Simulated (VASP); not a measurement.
# Electronic density of states of LaRh₂B₂C

LaRh₂B₂C (space group I4/mmm, No. 139), a = 3.826 Å and c = 10.206 Å. An LDA calculation by VASP (9 × 9 × 9 k-points). The cell was relaxed with LDA. Zero is the Fermi level.

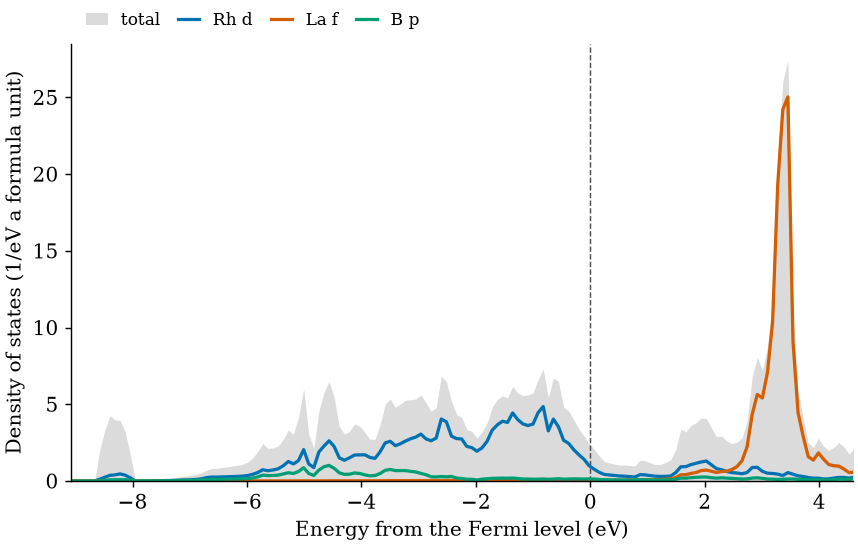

At the Fermi level there are 2.3 states per eV and formula unit. Free of electron–phonon enhancement, the electronic heat capacity that goes with it has γ = 5.5 mJ/(mol K²). The filled states reach without a break from zero down to about −7.6 eV and hold 27 electrons a formula unit; taken together they are mostly Rh d (about 55 %). The next group, from −8.6 to −8.0 eV, holds 2 electrons: mainly B s (about 35 %). The run's other 22 electrons a formula unit lie deeper. The curves by orbital and the shares of the total count only what lies inside spheres round the atoms; the rest lies between them. Spin–orbit coupling isn't included. LDA puts the empty La 4f states 2 to 3 eV too low. The structure is taken as given: this run doesn't tell whether it is the form that the compound takes at room conditions.

Run time: 75 s on 4 MPI ranks of AMD EPYC 7R43 (Zen 3), shared host (VASP, SCF and DOS, LDA, LaB2Rh2C, 6 atoms, k-mesh 9×9×9, cutoff 520 eV).
